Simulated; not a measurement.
# A sum rule for ZnGeP₂

ZnGeP₂ in the tetragonal space group I4̄2d, with a = 5.460 Å and c = 10.760 Å. The response was computed with r²SCAN, for independent particles, on a mesh of 6 × 6 × 6 k-points, with Gaussian lines of 0.25 eV full width. The field points along the optic axis.

All transitions between bands add to the electrons' share of the dielectric constant, ε∞, each weighted by the inverse of its energy.

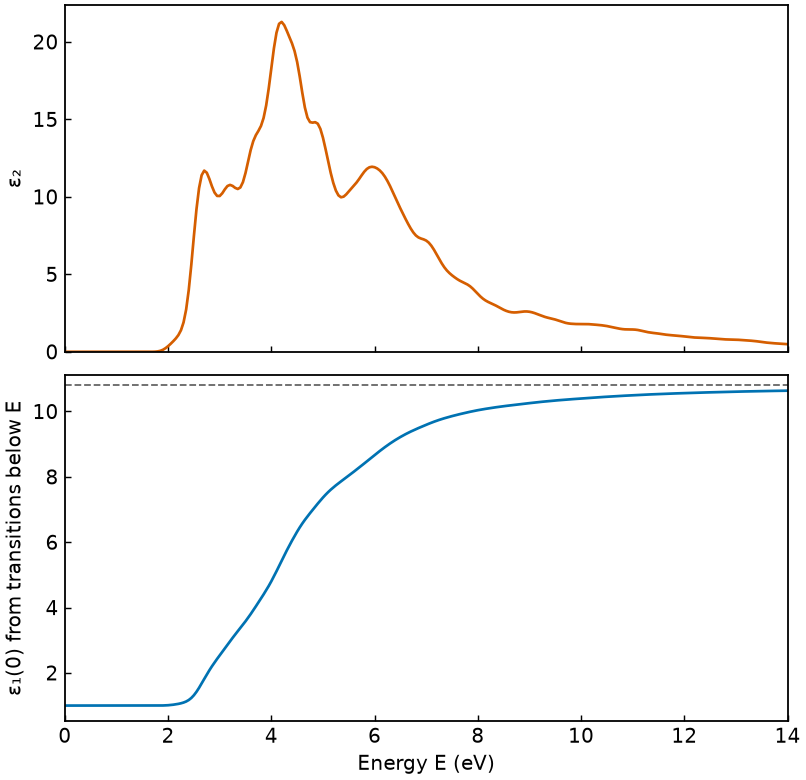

The lower curve adds up the transitions by ε₁(0) = 1 + (2/π) ∫ ε₂(E)/E dE, from zero to the energy on the axis. The dashed line marks where the run's own curve of ε₁ starts, 10.80. Half of what exceeds 1 is reached at 4.4 eV; transitions above 8 eV add 0.76. The integral ends at 10.64, so a small part comes from transitions beyond the plot. Weighted with E instead of 1/E, the same integral counts electrons: up to 14 eV it comes to 14.7 electrons for each ZnGeP₂.

Without local fields ε∞ as a rule comes out larger than with them. The attraction between electron and hole is left out; it would move strength to lower energies. r²SCAN as a rule gives too small a gap, and with it too large a dielectric constant.

Measured cost: 3.1 min on 4 threads of Arm Neoverse V1, shared host (SCF and optical response, r2SCAN, ZnGeP2, 8 atoms, k-mesh 6×6×6, cutoff 500 eV, dense mesh 6×6×6).
